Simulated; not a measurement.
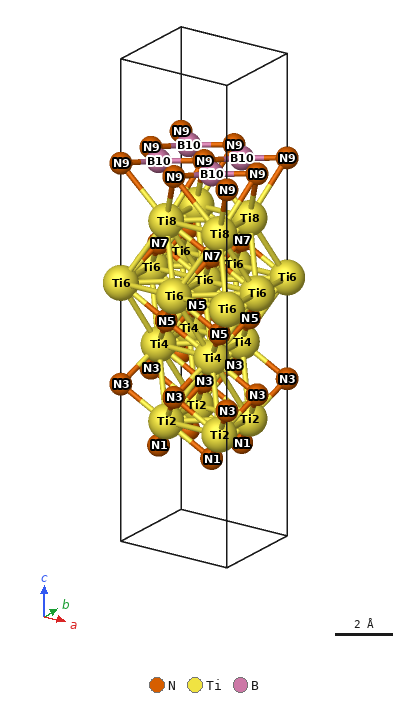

The structure (ball-and-stick view of the 2 × 2 repeat of the cell, with the vacuum cut short, seen slightly off an axis; atoms are numbered from 1 in the order of the input). An atom can appear more than once, as a periodic image.

Run report: Ti4BN5, single-point calculation

Ti4BN5 (slab, 10 atoms in the cell), computed with DFT, PBEsol, dispersion d4, plane waves, PAW, no spin polarisation.

The structure derives from an entry of the Crystallography Open Database. Figures and captions count atoms from 1; the log counts them from 0 in places.

### The input
```yaml
crystal:
  lattice:
    - [2.9726300482, 0.0, 0.0]
    - [-1.4863150241, 2.5743731378, 0.0]
    - [0.0, 0.0, 28.7085690827]
  atoms:
    - { symbol: "N", position: [0.3333333333, 0.6666666667, 0.2960788459] }
    - { symbol: Ti, position: [0.6666666667, 0.3333333333, 0.338350933] }
    - { symbol: "N", position: [0.0, 0.0, 0.3806230202] }
    - { symbol: Ti, position: [0.3333333333, 0.6666666667, 0.4228951074] }
    - { symbol: "N", position: [0.6666666667, 0.3333333333, 0.4649193188] }
    - { symbol: Ti, position: [0.0, 0.0, 0.5078386953] }
    - { symbol: "N", position: [0.3333333333, 0.6666666667, 0.5499500518] }
    - { symbol: Ti, position: [0.6666666667, 0.3333333333, 0.5901933703] }
    - { symbol: "N", position: [0.0, 0.0, 0.6580603361] }
    - { symbol: B, position: [0.3333333333, 0.6666666667, 0.653380142] }
basis:
  ecutwfc: 420
kpoints:
  mp_grid: { grid: [12, 12, 1] }
hamiltonian:
  xc: pbesol
  dispersion: d4
scf:
  occupations: { method: gaussian, width: 0.1 }
output:
  forces: true
  eigenvalues: true
efield:
  axis: 3
  dipole_correction: true
  ramp_width: 0.04
```

Hardware: 2 threads of Arm Neoverse V2, 24 GiB of memory available, shared host.

Run as:
```bash
dft run input.yaml --threads 2 --pin off --max-ram 5120MiB --backend cpu --events-out ev --progress --plain --runs-dir out
```

### Output
```
Engine: dft, aarch64-unknown-linux-gnu
Pseudopotentials: kind: paw
Pseudopotential: N, paw, valence charge 5, recommended cutoff 420 eV (normal), N.paw
Pseudopotential: Ti, paw, valence charge 12, recommended cutoff 420 eV (normal), Ti.paw
Pseudopotential: B, paw, valence charge 3, recommended cutoff 420 eV (normal), B.paw
Functional definition: PBEsol
  exchange = pbesol_x
  correlation = pbesol_c
Crystal: 10 atoms, lattice volume = 219.697 Å³
Basis set: ecut = 420 eV, 4187 PW (Γ), exchange–correlation on 40×40×384 points (8 copies of the dense FFT grid, shifted against one another)
Bands: 48, of which v1, the nominal top of the filled ones, is band 38 counted from 1 (37 counted from 0)
Symmetry: 6 space group operations
Space group: P3m1 (ITA 156), of the structure as read, at distance tolerance 6.0e-5 Å
k-points: 19 of 144 (time reversal used)
Non-local potential: N, projectors of the file, l = 0: 2, l = 1: 2, l = 2: 1
Non-local potential: Ti, projectors of the file, l = 0: 3, l = 1: 2, l = 2: 3, l = 3: 1
Non-local potential: B, projectors of the file, l = 0: 2, l = 1: 2, l = 2: 1
PAW form: soft (Blöchl's): semilocal exchange-correlation on the pseudo side does not see the compensation charge
PAW frozen core: N, regenerated for the run's functional, and the local potential with it (the file was generated under x = pbe(κ = 0.804, μ = 0.2195149727645171), c = pbe(β = 0.06672455060314922))
PAW frozen core: Ti, regenerated for the run's functional, and the local potential with it (the file was generated under x = pbe(κ = 0.804, μ = 0.2195149727645171), c = pbe(β = 0.06672455060314922))
PAW frozen core: B, regenerated for the run's functional, and the local potential with it (the file was generated under x = pbe(κ = 0.804, μ = 0.2195149727645171), c = pbe(β = 0.06672455060314922))
PAW one-centre angular grid: N, 110 points (default); XC on 64 Gauss nodes
PAW one-centre angular grid: Ti, 590 points (default); XC on 64 Gauss nodes
PAW one-centre angular grid: B, 110 points (default); XC on 64 Gauss nodes
Initial density: superposition of atomic densities (neutral atoms: chi_scale 0, normalization atom), corrected by the library's trained network
Initial wavefunctions: pseudopotential atomic-orbital guess
Functional: x = pbesol(κ = 0.804, μ = 0.12345679012345678), c = pbesol(β = 0.046)
SCF iter   1: F=—  HF=-11953.584360 eV  |F-HF|=—  |Δ(HF+E_count)|=         —  Δρ=1.43e-2  dr2=3.99e0  ethr=1.77e-3  p=0.186 e·Å  D=1.53e-1 V/Å  ΔV_dip=-4.39 eV  dr2_dipole=1.65e0  V_vac-E_F(+/−)=3.39/7.78 eV  ⟨swp⟩=6.2  Hψ=4202  notcnv=0
efield: sawtooth ramp at fractional position 0.9571 (placed from the atoms, in the widest stretch of the axis that holds none; the zero of the levels goes with the place), width 0.0400; the density the first Hamiltonian is built on has a dipole p = 0.186 e·Å; the dipole correction subtracts the counter field D = 1.53e-1 V/Å, which shifts the + side's vacuum level by -4.39 eV against the − side's; the planar-averaged density in the ramp window peaks in size at 2.1e-5 e/Å³
preconditioner: auto → LDOS  [metal: Δε(μ)=0.031 eV  Ē_g=8.449 eV  σ=0.100 eV  W_gap=0.17  n_scr=20 (ndim 8)  ℏωp=16.6 eV  f_vac=0.544  D(μ)=2.91/eV (n_scr^D=14)  β→1.0]
SCF iter   2: F=—  HF=-11953.722098 eV  |F-HF|=—  |Δ(HF+E_count)|=   1.38e-1  Δρ=3.15e-2  dr2=3.28e1  ethr=1.77e-3  p=0.191 e·Å  D=1.57e-1 V/Å  ΔV_dip=-4.51 eV  dr2_dipole=1.45e1  V_vac-E_F(+/−)=4.04/8.55 eV  ⟨swp⟩=2.7  Hψ=1658  notcnv=0  defer=43  recentre
SCF iter   3: F=—  HF=-11953.443921 eV  |F-HF|=—  |Δ(HF+E_count)|=   2.78e-1  Δρ=7.46e-3  dr2=1.52e0  ethr=1.77e-3  p=0.173 e·Å  D=1.42e-1 V/Å  ΔV_dip=-4.08 eV  dr2_dipole=6.37e-1  V_vac-E_F(+/−)=3.82/7.90 eV  ⟨swp⟩=2.1  Hψ=1538  notcnv=0  defer=32
SCF iter   4: F=—  HF=-11953.393602 eV  |F-HF|=—  |Δ(HF+E_count)|=   5.03e-2  Δρ=2.98e-3  dr2=1.24e-1  ethr=1.77e-3  p=0.165 e·Å  D=1.36e-1 V/Å  ΔV_dip=-3.91 eV  dr2_dipole=5.45e-2  V_vac-E_F(+/−)=4.15/8.06 eV  ⟨swp⟩=1.9  Hψ=1134  notcnv=0  defer=40
SCF iter   5: F=—  HF=-11953.386118 eV  |F-HF|=—  |Δ(HF+E_count)|=   7.48e-3  Δρ=1.20e-3  dr2=3.28e-2  ethr=1.64e-4  p=0.167 e·Å  D=1.37e-1 V/Å  ΔV_dip=-3.94 eV  dr2_dipole=1.18e-2  V_vac-E_F(+/−)=4.16/8.10 eV  ⟨swp⟩=2.7  Hψ=1426  notcnv=0  defer=42
SCF iter   6: F=—  HF=-11953.385166 eV  |F-HF|=—  |Δ(HF+E_count)|=   9.52e-4  Δρ=5.49e-4  dr2=8.36e-3  ethr=4.32e-5  p=0.166 e·Å  D=1.37e-1 V/Å  ΔV_dip=-3.92 eV  dr2_dipole=3.15e-3  V_vac-E_F(+/−)=4.17/8.09 eV  ⟨swp⟩=1.8  Hψ=915  notcnv=0  defer=42
SCF iter   7: F=—  HF=-11953.385175 eV  |F-HF|=—  |Δ(HF+E_count)|=   9.34e-6  Δρ=2.20e-4  dr2=2.78e-4  ethr=1.10e-5  p=0.165 e·Å  D=1.36e-1 V/Å  ΔV_dip=-3.90 eV  dr2_dipole=4.73e-5  V_vac-E_F(+/−)=4.17/8.08 eV  ⟨swp⟩=2.0  Hψ=983  notcnv=0  defer=42
SCF iter   8: F=—  HF=-11953.385214 eV  |F-HF|=—  |Δ(HF+E_count)|=   3.90e-5  Δρ=7.60e-5  dr2=2.89e-5  ethr=3.66e-7  p=0.165 e·Å  D=1.36e-1 V/Å  ΔV_dip=-3.90 eV  dr2_dipole=7.37e-6  V_vac-E_F(+/−)=4.18/8.07 eV  ⟨swp⟩=2.0  Hψ=1313  notcnv=0  defer=42
SCF iter   9: F=—  HF=-11953.385378 eV  |F-HF|=—  |Δ(HF+E_count)|=   1.64e-4  Δρ=5.39e-5  dr2=6.16e-5  ethr=3.80e-8  p=0.165 e·Å  D=1.36e-1 V/Å  ΔV_dip=-3.90 eV  dr2_dipole=2.32e-5  V_vac-E_F(+/−)=4.17/8.07 eV  ⟨swp⟩=2.5  Hψ=1311  notcnv=0  defer=42
SCF iter  10: F=—  HF=-11953.385377 eV  |F-HF|=—  |Δ(HF+E_count)|=   8.52e-7  Δρ=2.92e-5  dr2=2.40e-6  ethr=3.80e-8  p=0.165 e·Å  D=1.36e-1 V/Å  ΔV_dip=-3.90 eV  dr2_dipole=1.37e-10  V_vac-E_F(+/−)=4.18/8.07 eV  ⟨swp⟩=2.1  Hψ=982  notcnv=0  defer=42
SCF iter  11: F=—  HF=-11953.385377 eV  |F-HF|=—  |Δ(HF+E_count)|=   2.96e-7  Δρ=9.86e-6  dr2=3.55e-7  ethr=3.15e-9  p=0.165 e·Å  D=1.36e-1 V/Å  ΔV_dip=-3.90 eV  dr2_dipole=5.80e-9  V_vac-E_F(+/−)=4.18/8.07 eV  ⟨swp⟩=2.9  Hψ=1576  notcnv=0  defer=42
SCF iter  12: F=-11953.385377 eV  HF=-11953.385377 eV  |F-HF|=4.07e-9  |Δ(HF+E_count)|=   8.50e-8  Δρ=3.58e-6  dr2=3.85e-8  ethr=1.32e-10  p=0.165 e·Å  D=1.36e-1 V/Å  ΔV_dip=-3.90 eV  dr2_dipole=2.35e-10  V_vac-E_F(+/−)=4.18/8.07 eV  ⟨swp⟩=15.9  Hψ=4195  notcnv=0
SCF 1 converged in 12 iterations: F = -11953.385377 eV  dr2 = 3.85e-8
  greatest PAW one-centre occupation: 0.999 electrons in one spin orbital (limit 2), on the Ti atom at site 1 (counted from 0), in its partial waves of l = 0
```

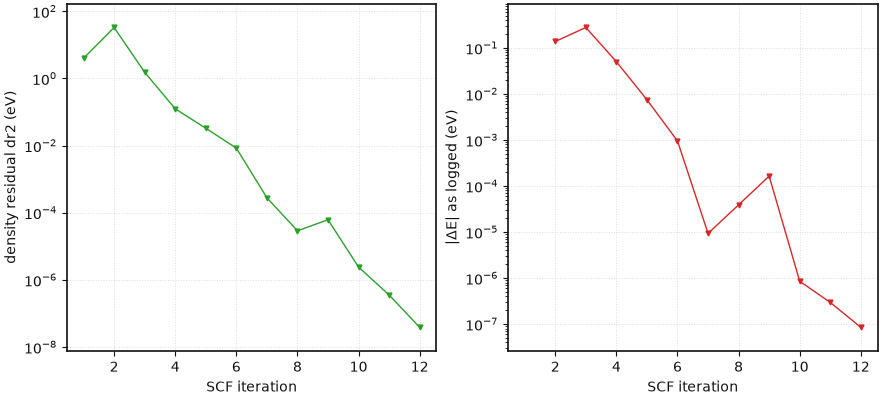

Convergence of the self-consistent field: density residual dr2 and size of the energy change against the SCF iteration. The residual falls unevenly and jumps up by a factor of two or more 2 times on the way down.

```
SCF converged after 12 iterations
Free energy (F): -11953.385377 eV
Harris-Foulkes:  -11953.385377 eV  (|F-HF|=4.07e-9)
Internal energy: -11953.367564 eV  (E = F + TS)
E sigma→0 (E₀):  -11953.376471 eV
Entropy (-TS):   -0.017812 eV (-1.781 meV/atom)
Fermi energy:    2.816727 eV
Dipole field:    D = 0.135765 V/Å  (p = 0.164835 e·Å, saw-weighted, corrected)
Work function:   Φ+ = 4.1764 eV   Φ− = 8.0740 eV
Levels:          The Fermi level and band energies are counted from a zero that moves with the ramp; work functions are not
--- Per-component energies (eV) ---
  E_band       = -1342.648307
  E_kinetic    = 1786.086308
  E_local      = -127120.272785  (includes V_loc(G=0)·N_el)
  E_nonlocal   = 267.524235
  E_hartree    = 62702.382908
  E_xc         = -718.882096
  E_vxc        = -907.749764  (∫ρ·V_xc dr)
  E_paw        = -4773.040651  (= ΣΔE_a)
  E_vpaw       = -773.957183  (= ΣTr[D̂ρ^β])
  E_aug_tail   = 0.000767  (compensation charges beyond the density's cutoff)
  E_efield     = 0.011189  (sawtooth field / dipole correction)
  E_vefield    = 0.948660  (∫n·V_field dr)
  E_ewald      = 55903.457255
  E_disp       = -1.347439  (pairwise vdW)
  E_core_change = 0.712742  (= ΣΔE_core)
  E_smearing   = -0.017812  (= −TS)
  E_closure    = -0.000000  (closes the sum)
  Σ components = -11953.385377   (vs F -11953.385377, Δ=0.00e0)
--- Forces (eV/Å), atoms counted from 1 ---
  atom   1  N      0.00000000    -0.00000000     4.55506491
  atom   2  Ti     0.00000000    -0.00000000    -5.78528044
  atom   3  N      0.00000000     0.00000000     1.24341873
  atom   4  Ti     0.00000000    -0.00000000     0.16482922
  atom   5  N      0.00000000     0.00000000    -0.01260095
  atom   6  Ti    -0.00000000     0.00000000    -0.00413154
  atom   7  N     -0.00000000     0.00000000    -0.01458317
  atom   8  Ti    -0.00000000    -0.00000000    -0.06593903
  atom   9  N      0.00000000    -0.00000000    -0.04147765
  atom  10  B      0.00000000    -0.00000000    -0.03937274
  max |Σ_I F_I| component: 7.27e-5 eV/Å
--- Band table (eV; the first three rows and the last of 19) ---
  k-point 0: bands = ["-54.7102", "-54.5901", "-54.2102", "-53.4505", "-31.3667", "-31.0541", "-30.8606", "-30.8606", "-30.7450", "-30.7450", "-30.6508", "-30.3664", "-30.3664", "-29.8740", "-29.5831", "-29.5831", "-15.4205", "-13.9892", "-13.0729", "-12.1650", "-9.4870", "-5.0710", "-3.9603", "-2.6407", "-2.4856", "-2.4856", "-1.9467", "-1.9467", "-1.4536", "-1.4536", "-0.8405", "-0.1697", "-0.1697", "1.5743", "2.3260", "2.3260", "2.6417", "2.7322", "2.7322", "3.1262", "3.2549", "3.2549", "3.6825", "4.1121", "4.1121", "4.1888", "4.1888", "4.6215"]
  k-point 1: bands = ["-54.7049", "-54.5853", "-54.2055", "-53.4456", "-31.3524", "-31.0541", "-30.8958", "-30.8694", "-30.7840", "-30.7524", "-30.6435", "-30.4005", "-30.3737", "-29.8670", "-29.6192", "-29.5907", "-15.3309", "-13.8802", "-13.0104", "-12.1716", "-9.4555", "-4.9402", "-3.9227", "-2.7521", "-2.5524", "-2.4496", "-2.2633", "-2.0719", "-1.7544", "-1.4851", "-0.7913", "-0.5520", "-0.2973", "1.3390", "2.0994", "2.3283", "2.5246", "2.7685", "2.8204", "3.2538", "3.4247", "3.5926", "3.6926", "4.0768", "4.1351", "4.3197", "4.3508", "4.9039"]
  k-point 2: bands = ["-54.6902", "-54.5722", "-54.1928", "-53.4324", "-31.3137", "-31.0723", "-30.9809", "-30.8932", "-30.8718", "-30.7726", "-30.6337", "-30.4913", "-30.3935", "-29.8485", "-29.7165", "-29.6114", "-15.0725", "-13.5783", "-12.8464", "-12.1928", "-9.3590", "-4.5977", "-3.8542", "-3.6073", "-2.9366", "-2.5115", "-2.3171", "-2.2866", "-2.1068", "-1.5310", "-1.4144", "-0.8399", "-0.5706", "0.9163", "1.6695", "2.3186", "2.3870", "2.6234", "3.0463", "3.1078", "3.6527", "3.8968", "3.9812", "4.3339", "4.4749", "4.5583", "4.6683", "5.1172"]
  k-point 18: bands = ["-54.6194", "-54.5093", "-54.1313", "-53.3687", "-31.2707", "-31.2632", "-31.1964", "-31.1073", "-30.9942", "-30.9770", "-30.7318", "-30.6507", "-30.6091", "-29.9451", "-29.9341", "-29.7616", "-13.3518", "-12.2943", "-12.2693", "-11.9028", "-8.6430", "-6.9258", "-5.9809", "-3.8332", "-3.6554", "-3.2366", "-3.1175", "-2.7454", "-2.5058", "-2.2670", "-2.2655", "-1.8689", "-1.2542", "0.2743", "0.8421", "1.8712", "1.8762", "3.2032", "3.6024", "3.8982", "4.0528", "4.4174", "4.6562", "4.7496", "5.1142", "5.7356", "5.7523", "6.0321"]
```

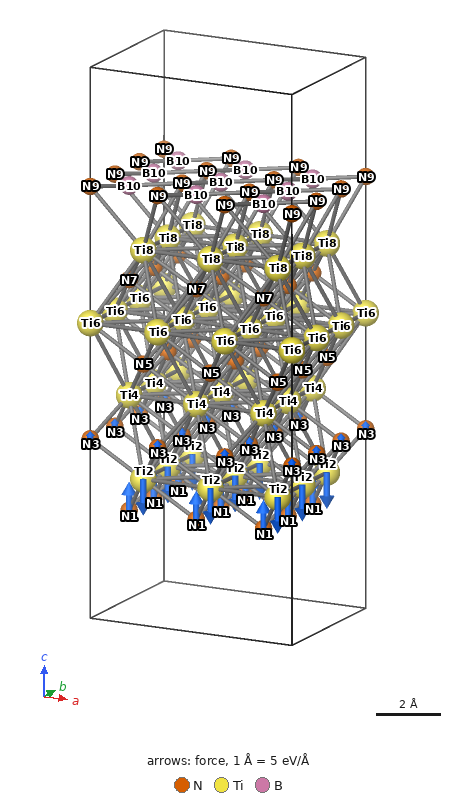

Forces on the atoms as blue arrows (ball-and-stick view of the 3 × 3 repeat of the cell, with the vacuum cut short, seen slightly off an axis; atoms are numbered from 1 in the order of the input); the smallest are left out. The largest act on Ti2 (5.79 eV/Å); N1 (4.56 eV/Å). The geometry is not a stationary point of this energy.

### Summary

| quantity | value |
| --- | --- |
| outcome | converged |
| electrons treated | 76 |
| free energy | −11953.3854 eV |
| Fermi energy | 2.817 eV |
| gap on the k-point mesh | none (metallic) |
| largest force (length of the vector) | 5.785 eV/Å |
| wall time | 12 s (CPU time 24 s) |
| peak memory | 0.5 GiB |

### Remarks

Settings chosen away from the usual ones: hamiltonian.dispersion set to d4.
